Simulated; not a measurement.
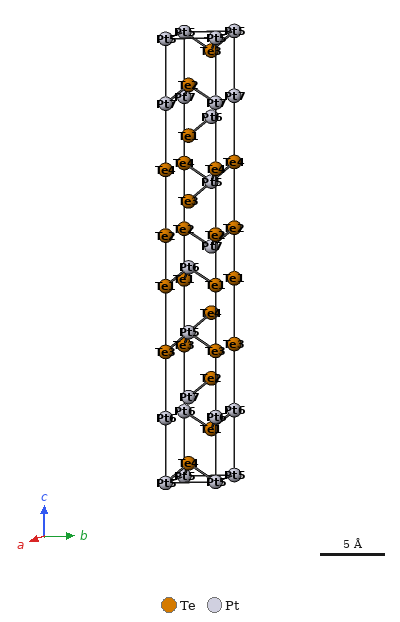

Fig. 1: The structure (ball-and-stick view of the cell 3 times as large as that of the calculation, set on its symmetry axes, seen slightly off an axis; atoms are numbered from 1 in the order of the input). An atom can appear more than once, as a periodic image.

# Single-point calculation of Pt3Te4

System: Pt3Te4 (R-3m, 7 atoms in the cell).
Method: DFT PBEsol, scalar-relativistic, plane waves, PAW, no spin polarisation.

The structure derives from an entry of the Crystallography Open Database. Figures and captions count atoms from 1; the log counts them from 0 in places.

### The input
```yaml
crystal:
  lattice:
    - [1.994, 1.1512364368, 11.7966666667]
    - [-1.994, 1.1512364368, 11.7966666667]
    - [0.0, -2.3024728735, 11.7966666667]
  atoms:
    - { symbol: Te, position: [0.443, 0.443, 0.443] }
    - { symbol: Te, position: [0.557, 0.557, 0.557] }
    - { symbol: Te, position: [0.295, 0.295, 0.295] }
    - { symbol: Te, position: [0.705, 0.705, 0.705] }
    - { symbol: Pt, position: [0.0, 0.0, 0.0] }
    - { symbol: Pt, position: [0.146, 0.146, 0.146] }
    - { symbol: Pt, position: [0.854, 0.854, 0.854] }
basis:
  ecutwfc: 420
kpoints:
  mp_grid: { grid: [6, 6, 6] }
hamiltonian:
  xc: pbesol
scf:
  occupations: { method: gaussian, width: 0.1 }
output:
  forces: true
  stress: true
  eigenvalues: true
```

Machine: 4 threads of Intel Xeon @ 2.50GHz (Skylake/Cascade Lake), 32 GiB of memory available, shared host.

Command:
```bash
dft run input.yaml --threads 4 --pin off --max-ram 10240MiB --backend cpu --events-out ev --progress --plain --runs-dir out
```

### What the program printed
```
basis.fft_grid_basis auto: the FFT boxes are laid along the combinations [[1, 0, -1], [0, 1, -1], [0, 0, 1]] of the cell's own vectors, 3.988, 3.988 and 12.019 Å long. The dense box has 27×27×81 points. Along the cell's own vectors, as sized, it would have 81×81×81, 9.00 times as many. Of the 12 symmetry operations that the crystal satisfies within crystal.symmetry.tolerance (time reversal apart; of a slab, those that keep its plane) the dense box along the cell's own vectors carries 12, and the one as laid loses 8 of those. basis.fft_grid_basis: typed keeps the cell's own vectors: state it where this run's energies or levels are differenced outside the engine with another run's, or held beside a run that keeps those vectors.
Engine: dft, x86_64-unknown-linux-gnu
Pseudopotentials: kind: paw
Pseudopotential: Te, paw, valence charge 16, recommended cutoff 420 eV (normal), Te.paw
Pseudopotential: Pt, paw, valence charge 18, recommended cutoff 420 eV (normal), Pt.paw
Functional definition: PBEsol
  exchange = pbesol_x
  correlation = pbesol_c
Crystal: 7 atoms, lattice volume = 162.480 Å³
Basis set: ecut = 420 eV, 3183 PW (Γ), FFT grids on a1−a3, a2−a3, a3, exchange–correlation on 54×54×162 points (8 copies of the dense FFT grid, shifted against one another)
Bands: 71, of which v1, the nominal top of the filled ones, is band 59 counted from 1 (58 counted from 0)
Symmetry: 12 space group operations
Space group: R-3m (ITA 166), of the structure as read, at distance tolerance 5.5e-5 Å
k-points: 32 of 216
Non-local potential: Te, projectors of the file, l = 0: 2, l = 1: 2, l = 2: 2, l = 3: 2
Non-local potential: Pt, projectors of the file, l = 0: 3, l = 1: 2, l = 2: 2, l = 3: 1
PAW form: soft (Blöchl's): semilocal exchange-correlation on the pseudo side does not see the compensation charge
PAW frozen core: Te, regenerated for the run's functional, and the local potential with it (the file was generated under x = pbe(κ = 0.804, μ = 0.2195149727645171), c = pbe(β = 0.06672455060314922))
PAW frozen core: Pt, regenerated for the run's functional, and the local potential with it (the file was generated under x = pbe(κ = 0.804, μ = 0.2195149727645171), c = pbe(β = 0.06672455060314922))
PAW one-centre angular grid: Te, 590 points (default); XC on 64 Gauss nodes
PAW one-centre angular grid: Pt, 590 points (default); XC on 64 Gauss nodes
Initial density: superposition of atomic densities (neutral atoms: chi_scale 0, normalization atom), corrected by the library's trained network
Initial wavefunctions: pseudopotential atomic-orbital guess
Functional: x = pbesol(κ = 0.804, μ = 0.12345679012345678), c = pbesol(β = 0.046)
SCF iter   1: F=—  HF=-64760.139013 eV  |F-HF|=—  |Δ(HF+E_count)|=         —  Δρ=4.50e-3  dr2=6.46e-2  ethr=1.77e-3  ⟨swp⟩=6.3  Hψ=8579  notcnv=0  defer=15
preconditioner: auto → LDOS  [metal: Δε(μ)=0.064 eV  Ē_g=8.756 eV  σ=0.100 eV  W_gap=0.33  n_scr=50 (ndim 8)  ℏωp=21.4 eV  f_vac=0.013  D(μ)=2.36/eV (n_scr^D=6)  β→1.0]
SCF iter   2: F=—  HF=-64760.138758 eV  |F-HF|=—  |Δ(HF+E_count)|=   2.55e-4  Δρ=4.07e-3  dr2=3.68e-2  ethr=5.47e-5  ⟨swp⟩=2.0  Hψ=4616  notcnv=0  defer=176
preconditioner: auto → Kerker (q_TF=auto, 2.587 Å⁻¹)  [metal: Δε(μ)=0.076 eV  Ē_g=8.767 eV  σ=0.100 eV  W_gap=0.39  n_scr=50 (ndim 8)  ℏωp=21.4 eV  f_vac=0.010  D(μ)=2.36/eV (n_scr^D=6)  β→0.5]
SCF iter   3: F=—  HF=-64760.127173 eV  |F-HF|=—  |Δ(HF+E_count)|=   1.16e-2  Δρ=8.78e-4  dr2=2.39e-3  ethr=3.12e-5  ⟨swp⟩=2.0  Hψ=3607  notcnv=0  defer=176
SCF iter   4: F=—  HF=-64760.127115 eV  |F-HF|=—  |Δ(HF+E_count)|=   5.78e-5  Δρ=2.51e-4  dr2=4.27e-4  ethr=2.02e-6  ⟨swp⟩=1.2  Hψ=2098  notcnv=0  defer=176
SCF iter   5: F=—  HF=-64760.127087 eV  |F-HF|=—  |Δ(HF+E_count)|=   2.89e-5  Δρ=8.15e-5  dr2=5.84e-5  ethr=3.62e-7  ⟨swp⟩=2.3  Hψ=2638  notcnv=0  defer=176
SCF iter   6: F=—  HF=-64760.127080 eV  |F-HF|=—  |Δ(HF+E_count)|=   6.11e-6  Δρ=3.35e-5  dr2=3.44e-6  ethr=4.95e-8  ⟨swp⟩=2.0  Hψ=2810  notcnv=0  defer=168
SCF iter   7: F=—  HF=-64760.127080 eV  |F-HF|=—  |Δ(HF+E_count)|=   1.80e-7  Δρ=1.33e-5  dr2=5.84e-7  ethr=2.92e-9  ⟨swp⟩=2.5  Hψ=3738  notcnv=0  defer=168
SCF iter   8: F=-64760.127080 eV  HF=-64760.127080 eV  |F-HF|=2.36e-9  |Δ(HF+E_count)|=   7.25e-9  Δρ=3.71e-6  dr2=3.48e-8  ethr=8.47e-11  ⟨swp⟩=11.0  Hψ=10556  notcnv=0
SCF 1 converged in 8 iterations: F = -64760.127080 eV  dr2 = 3.48e-8
  greatest PAW one-centre occupation: 1.000 electrons in one spin orbital (limit 2), on the Pt atom at site 4 (counted from 0), in its partial waves of l = 0
```

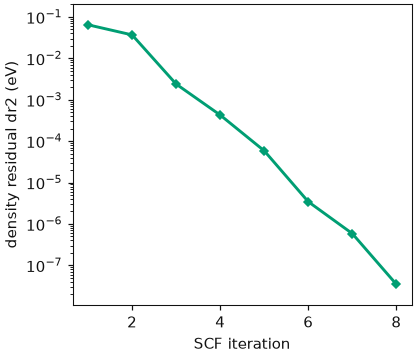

Fig. 2: Convergence of the self-consistent field: density residual dr2 against the SCF iteration. The residual falls at every step.

```
SCF converged after 8 iterations
Free energy (F): -64760.127080 eV
Harris-Foulkes:  -64760.127080 eV  (|F-HF|=2.36e-9)
Internal energy: -64760.115343 eV  (E = F + TS)
E sigma→0 (E₀):  -64760.121212 eV
Entropy (-TS):   -0.011737 eV (-1.677 meV/atom)
Fermi energy:    14.153626 eV
--- Per-component energies (eV) ---
  E_band       = -1618.952522
  E_kinetic    = 2642.781668
  E_local      = -11310.329778  (includes V_loc(G=0)·N_el)
  E_nonlocal   = -623.438961
  E_hartree    = 5698.859090
  E_xc         = -1277.372253
  E_vxc        = -1327.803155  (∫ρ·V_xc dr)
  E_paw        = -46289.965591  (= ΣΔE_a)
  E_vpaw       = -2397.884405  (= ΣTr[D̂ρ^β])
  E_aug_tail   = -0.000156  (compensation charges beyond the density's cutoff)
  E_ewald      = -13603.009567
  E_core_change = 2.360204  (= ΣΔE_core)
  E_smearing   = -0.011737  (= −TS)
  E_closure    = -0.000000  (closes the sum)
  Σ components = -64760.127080   (vs F -64760.127080, Δ=0.00e0)
--- Forces (eV/Å), atoms counted from 1 ---
  atom   1  Te    -0.00000000     0.00000000     0.73741191
  atom   2  Te    -0.00000000    -0.00000000    -0.73741191
  atom   3  Te     0.00000000    -0.00000000    -0.07962947
  atom   4  Te     0.00000000     0.00000000     0.07962947
  atom   5  Pt     0.00000000     0.00000000    -0.00000000
  atom   6  Pt     0.00000000    -0.00000000    -0.19849593
  atom   7  Pt     0.00000000     0.00000000     0.19849593
  max |Σ_I F_I| component: 1.67e-16 eV/Å
--- Stress (GPa, compression-positive) ---
       -1.125088       0.000000       0.000000
        0.000000      -1.125088      -0.000000
        0.000000      -0.000000      -1.391084
  P = ⅓ Tr σ = -1.2138 GPa (-12.138 kbar)
--- Band table (eV; the first three rows and the last of 32) ---
  k-point 0: bands = ["-84.9362", "-84.1528", "-84.1318", "-39.1621", "-39.1621", "-39.0760", "-38.4469", "-38.4469", "-38.3173", "-38.3173", "-38.2979", "-38.2010", "-23.1826", "-23.1826", "-23.1774", "-23.1774", "-23.1742", "-23.1742", "-23.1731", "-23.1728", "-23.1652", "-23.1652", "-23.1117", "-23.1117", "-23.1116", "-23.1116", "-23.0947", "-23.0947", "-23.0944", "-23.0944", "-23.0902", "-23.0885", "0.3259", "1.4447", "1.5411", "3.1508", "7.3419", "8.5168", "8.5168", "8.9205", "8.9205", "9.3556", "9.5707", "9.5956", "9.5956", "10.4273", "10.4273", "11.2616", "11.2616", "12.1177", "12.2639", "12.3872", "12.3872", "12.5551", "13.5116", "13.5116", "14.7444", "14.7444", "15.3415", "16.2052", "16.2052", "16.2861", "16.2861", "16.3315", "17.4680", "19.0332", "19.1512", "19.7890", "20.0090", "20.0090", "20.7355"]
  k-point 1: bands = ["-84.9362", "-84.1515", "-84.1330", "-39.1631", "-39.1624", "-39.0760", "-38.4508", "-38.4472", "-38.3477", "-38.3138", "-38.2686", "-38.2012", "-23.1822", "-23.1812", "-23.1789", "-23.1772", "-23.1753", "-23.1730", "-23.1729", "-23.1711", "-23.1653", "-23.1648", "-23.1120", "-23.1119", "-23.1110", "-23.1110", "-23.0949", "-23.0946", "-23.0943", "-23.0940", "-23.0897", "-23.0879", "0.6294", "1.6059", "1.8139", "3.1108", "7.6512", "8.2858", "8.6612", "8.8293", "8.9681", "9.2042", "9.5652", "9.8078", "9.9415", "10.0665", "10.2890", "10.8997", "10.9221", "11.3226", "12.1129", "12.3468", "12.5122", "12.6516", "13.1593", "13.2398", "13.4266", "14.2545", "14.7232", "15.2462", "15.4738", "15.9563", "16.6968", "17.1108", "18.1061", "19.0249", "19.6226", "19.9978", "20.0589", "20.2526", "20.8193"]
  k-point 2: bands = ["-84.9362", "-84.1483", "-84.1362", "-39.1650", "-39.1629", "-39.0758", "-38.4581", "-38.4467", "-38.3786", "-38.3075", "-38.2388", "-38.2036", "-23.1822", "-23.1811", "-23.1784", "-23.1775", "-23.1763", "-23.1726", "-23.1705", "-23.1687", "-23.1656", "-23.1638", "-23.1126", "-23.1125", "-23.1097", "-23.1097", "-23.0955", "-23.0951", "-23.0936", "-23.0934", "-23.0885", "-23.0867", "1.4235", "2.0623", "2.3449", "2.9717", "7.8749", "7.9686", "8.3282", "8.5968", "8.8884", "9.1777", "9.4727", "10.0564", "10.2639", "10.2655", "10.4184", "10.4223", "10.8234", "10.8785", "11.4234", "11.9094", "11.9543", "12.1424", "12.2878", "12.4498", "12.7898", "13.0899", "13.6370", "14.6522", "15.5310", "15.6039", "16.1766", "16.8792", "17.9750", "18.5337", "18.9873", "19.1606", "21.1438", "21.2820", "21.6127"]
  k-point 31: bands = ["-84.9362", "-84.1528", "-84.1318", "-39.1621", "-39.1621", "-39.0760", "-38.4469", "-38.4469", "-38.3173", "-38.3173", "-38.2980", "-38.2010", "-23.1826", "-23.1826", "-23.1774", "-23.1774", "-23.1742", "-23.1742", "-23.1731", "-23.1728", "-23.1652", "-23.1652", "-23.1117", "-23.1117", "-23.1116", "-23.1116", "-23.0947", "-23.0947", "-23.0944", "-23.0944", "-23.0902", "-23.0885", "0.3722", "1.0658", "2.0857", "2.8742", "8.0323", "8.2806", "8.5176", "8.5176", "8.9179", "8.9179", "9.5989", "9.5989", "9.8894", "10.4261", "10.4261", "11.2650", "11.2650", "11.7879", "12.3771", "12.3771", "12.5176", "13.4438", "13.4885", "13.4885", "14.1343", "14.9901", "14.9901", "15.5499", "15.5499", "16.7918", "16.7918", "17.0915", "17.4866", "18.4050", "19.8081", "19.8232", "19.8232", "19.8302", "20.8049"]
```

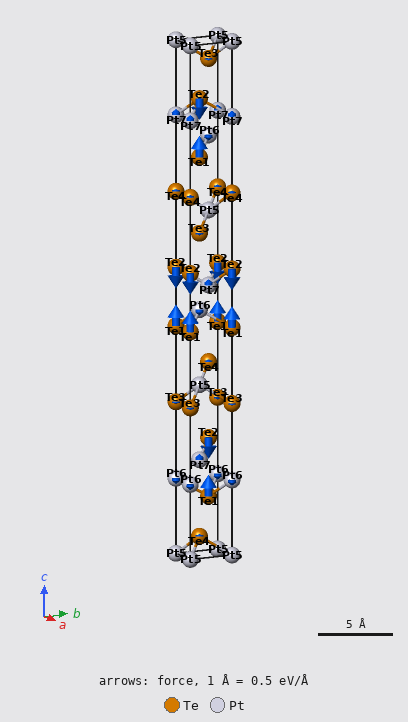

Fig. 3: Forces on the atoms as blue arrows (ball-and-stick view of the cell 3 times as large as that of the calculation, set on its symmetry axes, seen slightly off an axis; atoms are numbered from 1 in the order of the input). The largest act on Te1, Te2 (0.74 eV/Å). The geometry is not a stationary point of this energy.

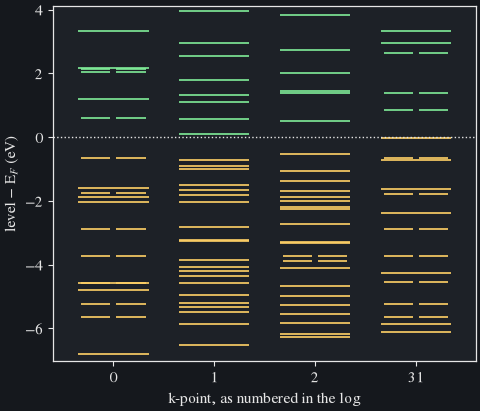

Fig. 4: Kohn–Sham levels near the Fermi level (dotted) at the few k-points that the log prints; levels within 0.02 eV of each other stand side by side. The system is metallic on the full mesh.

### Key numbers

- outcome: converged
- space group (tolerance 0.01 Å): R-3m (166)
- electrons treated: 118
- free energy: −64760.1271 eV
- Fermi energy: 14.154 eV
- gap on the k-point mesh: none (metallic)
- pressure: −1.21 GPa
- largest force (length of the vector): 0.737 eV/Å
- wall time: 5.2 s (CPU time 19 s)
- peak memory: 0.76 GiB

### Notes

Spin–orbit coupling is left out, which matters for Pt.
